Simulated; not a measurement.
**C2H5BFN: reading failed and doubtful runs**

3 inputs were typed for C2H5BFN. Each is run as it stands; the log then has to tell whether the result can be used.

The runs use an electronic-structure code, Gaussian basis; the settings change from run to run.

## 1. The relaxed structure

The geometry comes from an earlier relaxation with PBE0-D4 in a triple-zeta def2 set; it is a stationary point, not always the lowest conformer.

10 atoms, charge 0, spin multiplicity 1.

Atoms are counted from 1 here; the program's logs count them from 0.

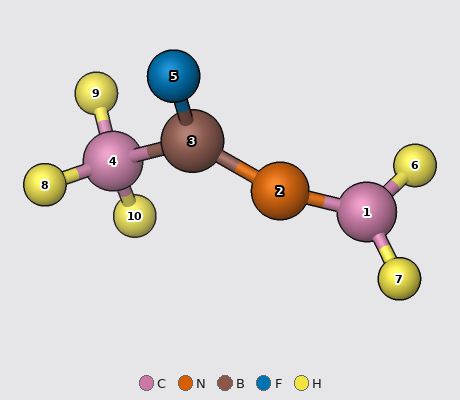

The geometry (carbon pink, nitrogen orange, boron brown, fluorine blue, hydrogen yellow); atoms are numbered from 1 in the order of the file.

Geometry (Å):

```mol
C2H5BFN
  3D, bonds by distance, orders not assigned

 10  9  0  0  0  0  0  0  0  0999 V2000
    0.5095    1.5576    1.2899 C   0  0
   -0.1612    0.7217    0.6662 N   0  0
   -0.6378   -0.0342   -0.3924 B   0  0
    0.0115   -1.3901   -0.8319 C   0  0
   -1.7500    0.3950   -1.0149 F   0  0
    1.2185    2.2341    0.7955 H   0  0
    0.4209    1.6611    2.3774 H   0  0
   -0.7182   -2.2017   -0.7499 H   0  0
    0.2970   -1.3361   -1.8874 H   0  0
    0.8930   -1.6586   -0.2495 H   0  0
  1  2  8  0
  2  3  8  0
  3  4  8  0
  3  5  8  0
  1  6  8  0
  1  7  8  0
  4  8  8  0
  4  9  8  0
  4 10  8  0
M  END
```

## 2. Input 1

Contents of in.yaml:

```yaml
crystal:
  periodic: [false, false, false]
  atoms:
    - {symbol: C, position_ang: [0.509458, 1.557594, 1.289921]}
    - {symbol: N, position_ang: [-0.161222, 0.721689, 0.666161]}
    - {symbol: B, position_ang: [-0.637830, -0.034239, -0.392355]}
    - {symbol: C, position_ang: [0.011471, -1.390116, -0.831934]}
    - {symbol: F, position_ang: [-1.749972, 0.395012, -1.014944]}
    - {symbol: H, position_ang: [1.218470, 2.234127, 0.795467]}
    - {symbol: H, position_ang: [0.420915, 1.661069, 2.377380]}
    - {symbol: H, position_ang: [-0.718151, -2.201661, -0.749911]}
    - {symbol: H, position_ang: [0.297050, -1.336117, -1.887400]}
    - {symbol: H, position_ang: [0.893013, -1.658558, -0.249487]}
basis:
  gaussian: {orbitals: def2-TZVP, final_grid: {core_spheres: 1, valence_spheres: 1, degree: 5}}
total_charge: 1
magnetization: {spin_polarized: true, initial_magnetization: 1}
hamiltonian: {xc: {name: r2SCAN}}
```

Started as:

```sh
$ dft run in.yaml --threads 2 --pin off --events-out ev --progress --plain --max-ram 4352MiB
```

Log:

```text
Functional definition: r2SCAN
  name "r2SCAN"
  cite "Furness, Kaplan, Ning, Perdew & Sun, J. Phys. Chem. Lett. 11, 8208 (2020) doi:10.1021/acs.jpclett.0c02405"
  cite "Furness, Kaplan, Ning, Perdew & Sun, J. Phys. Chem. Lett. 11, 9248 (2020) doi:10.1021/acs.jpclett.0c03077"
  parent r2scan
  parameter k0 = 0.174
  parameter k1 = 0.065
  parameter a1 = 4.9479
  exchange = r2scan_x(k0 = k0, k1 = k1, a1 = a1)
  correlation = r2scan_c
1060 factors; their error is unknown
mean field evaluation 1: about -7012.3951 eV, gradient 6.7e1 eV
mean field evaluation 2: about -6974.6582 eV, gradient 1.1e2 eV
mean field evaluation 4: about -7029.9532 eV, gradient 6.7e0 eV
mean field evaluation 8: about -7030.1586 eV, gradient 5.1e-1 eV
mean field evaluation 16: about -7003.7583 eV, gradient 2.3e-1 eV
mean field -7003.75988656 eV, -257.3834285120 hartree, gradient 6.4e-5 eV, S^2 0.808481; 0 other end points of the search recorded, 0 dependent functions left out
reference -7003.75994681 eV, -257.3834307264 hartree; 19, 18 occupied and 166, 167 virtual orbitals, 1060 factors
Total energy: -7003.75994681 eV, -257.3834307264 hartree
```

Wall time 4.7 s (2 threads of AMD EPYC 7B13, shared host); peak memory 0.36 GiB.

**Diagnosis.** The run converged, but a converged run isn't a right one. The integration grid is far too coarse. It also asks for charge 1 and multiplicity 2, another species or state than the molecule above. Its energy carries the error of the grid. To mend it, drop final_grid and take the default grid, and set charge and spin to those of the species named.

## 3. Input 2

Contents of in.yaml:

```yaml
crystal:
  periodic: [false, false, false]
  atoms:
    - {symbol: C, position_ang: [1.120807, 3.426706, 2.837826]}
    - {symbol: N, position_ang: [-0.354689, 1.587716, 1.465555]}
    - {symbol: B, position_ang: [-1.403227, -0.075326, -0.863181]}
    - {symbol: C, position_ang: [0.025236, -3.058255, -1.830255]}
    - {symbol: F, position_ang: [-3.849938, 0.869027, -2.232876]}
    - {symbol: H, position_ang: [2.680634, 4.915079, 1.750028]}
    - {symbol: H, position_ang: [0.926014, 3.654351, 5.230236]}
    - {symbol: H, position_ang: [-1.579932, -4.843653, -1.649803]}
    - {symbol: H, position_ang: [0.653510, -2.939457, -4.152280]}
    - {symbol: H, position_ang: [1.964628, -3.648827, -0.548872]}
basis:
  gaussian: {orbitals: def2-SVPD, fitting: {mean_field: cc-pVTZ-jkfit}, final_grid: {core_spheres: 8, valence_spheres: 7, degree: 23}}
hamiltonian: {xc: {name: HF}}
correlation: {method: ccsd_t}
```

Same command.

Log:

```text
Functional definition: HF
  name "HF"
  cite "Fock, Z. Phys. 61, 126 (1930) doi:10.1007/BF01340294"
  parent pbe
  exchange = exact_x
  correlation = 0
545 factors; integrals over basis functions are off by at most 4.8e-1 eV
mean field evaluation 1: about -6906.7526 eV, gradient 9.1e1 eV
mean field evaluation 2: about -6269.2207 eV, gradient 2.6e2 eV
mean field evaluation 4: about -6906.2521 eV, gradient 9.3e1 eV
mean field evaluation 8: about -6941.6651 eV, gradient 1.3e1 eV
mean field evaluation 16: about -6942.7278 eV, gradient 1.3e-8 eV
mean field evaluation 32: about -6941.6376 eV, gradient 1.3e1 eV
mean field evaluation 64: about -6941.1446 eV, gradient 8.6e0 eV
mean field evaluation 96: about -6942.6665 eV, gradient 2.0e0 eV
mean field evaluation 128: about -6935.7787 eV, gradient 1.4e1 eV
mean field evaluation 160: about -6933.8452 eV, gradient 2.2e1 eV
mean field evaluation 192: about -6933.0194 eV, gradient 2.0e1 eV
mean field evaluation 224: about -6933.3685 eV, gradient 1.7e1 eV
mean field evaluation 256: about -6939.9243 eV, gradient 3.6e0 eV
mean field evaluation 288: about -6936.9228 eV, gradient 1.2e1 eV
mean field evaluation 320: about -6936.9054 eV, gradient 1.6e1 eV
mean field evaluation 352: about -6935.6492 eV, gradient 8.7e0 eV
mean field evaluation 384: about -6938.6353 eV, gradient 7.7e-2 eV
mean field evaluation 416: about -6941.4347 eV, gradient 5.5e0 eV
mean field evaluation 448: about -6937.4399 eV, gradient 4.2e0 eV
mean field evaluation 480: about -6937.2688 eV, gradient 6.1e0 eV
mean field evaluation 512: about -6937.9480 eV, gradient 1.4e1 eV
mean field evaluation 544: about -6941.6389 eV, gradient 1.0e0 eV
mean field -6942.72782654 eV, -255.1405416755 hartree, gradient 1.3e-8 eV, S^2 0.000000; 13 other end points of the search recorded, 0 dependent functions left out; unrestricted orbitals would lower it
mean field evaluation 576: about -6962.3594 eV, gradient 1.1e0 eV
mean field evaluation 608: about -6942.7048 eV, gradient 8.8e-1 eV
mean field evaluation 640: about -6962.3167 eV, gradient 7.0e-2 eV
mean field evaluation 672: about -6953.6746 eV, gradient 2.0e0 eV
mean field evaluation 704: about -6937.1056 eV, gradient 1.1e1 eV
mean field evaluation 736: about -6963.9251 eV, gradient 1.8e0 eV
mean field evaluation 768: about -6963.3250 eV, gradient 8.3e-1 eV
mean field evaluation 800: about -6963.8161 eV, gradient 8.1e-1 eV
mean field evaluation 832: about -6952.3893 eV, gradient 1.0e1 eV
mean field evaluation 864: about -6942.6785 eV, gradient 6.9e-1 eV
mean field evaluation 896: about -6930.2653 eV, gradient 4.7e1 eV
determinant -6942.72782654 eV, -255.1405416755 hartree, with singles and doubles -6970.45050841 eV, -256.1593314432 hartree
determinant -6942.45387075 eV, -255.1304739860 hartree, with singles and doubles -6970.29603307 eV, -256.1536545791 hartree
```

Run time: 1.8 min. Hardware: 2 threads of AMD EPYC 7B13, shared host.

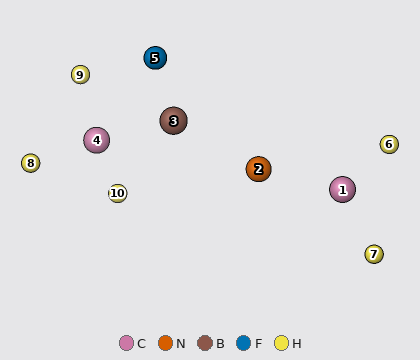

The geometry of this input.

What is wrong: The run hit its time limit. The geometry is stretched to more than twice its size. The shortest distance is 2.40 Å (C4–H10), against 1.09 Å in the relaxed molecule. Fix: use the relaxed coordinates.

## 4. Input 3

Contents of in.yaml:

```yaml
crystal:
  periodic: [false, false, false]
  atoms:
    - {symbol: C, position_ang: [0.509458, 1.557594, 1.289921]}
    - {symbol: N, position_ang: [-0.161222, 0.721689, 0.666161]}
    - {symbol: B, position_ang: [-0.637830, -0.034239, -0.392355]}
    - {symbol: C, position_ang: [0.011471, -1.390116, -0.831934]}
    - {symbol: F, position_ang: [-1.749972, 0.395012, -1.014944]}
    - {symbol: H, position_ang: [1.218470, 2.234127, 0.795467]}
    - {symbol: H, position_ang: [0.420915, 1.661069, 2.377380]}
    - {symbol: H, position_ang: [-0.718151, -2.201661, -0.749911]}
    - {symbol: H, position_ang: [0.297050, -1.336117, -1.887400]}
    - {symbol: H, position_ang: [0.893013, -1.658558, -0.249487]}
basis:
  gaussian: {orbitals: def2-mTZVPP, fitting: {mean_field: cc-pVTZ-jkfit}, final_grid: {core_spheres: 20, valence_spheres: 16, degree: 47}}
hamiltonian: {xc: {name: r2SCAN}}
scf: {max_iter: 3}
output: {forces: true}
```

The command is unchanged.

Log:

```text
Error: invalid value for `basis.gaussian`: such a run doesn't read scf.max_iter; remove what it names
```

It took 0.05 s on 2 threads of AMD EPYC 7B13, shared host.

**Diagnosis.** Refused before any calculation. The input holds a key that doesn't belong there. Cure: remove the key, or spell it as the input reference has it.

## 5. How the tries ended

| input | level | ended | cause | time |
| --- | --- | --- | --- | --- |
| 1 | r2SCAN/def2-TZVP | converged | the integration grid is far too coarse | 4.7 s |
| 2 | CCSD(T)/def2-SVPD | timeout | the geometry is stretched to more than twice its size | 1.8 min |
| 3 | r2SCAN/def2-mTZVPP | refused | the input holds a key that doesn't belong there | 0.05 s |

**Reading.** 1 converged, 1 timeout, 1 refused. A refusal costs next to no computing time. The dangerous case is the input that converges on a wrong geometry, charge, spin, basis or grid: often only a look at the input shows it.
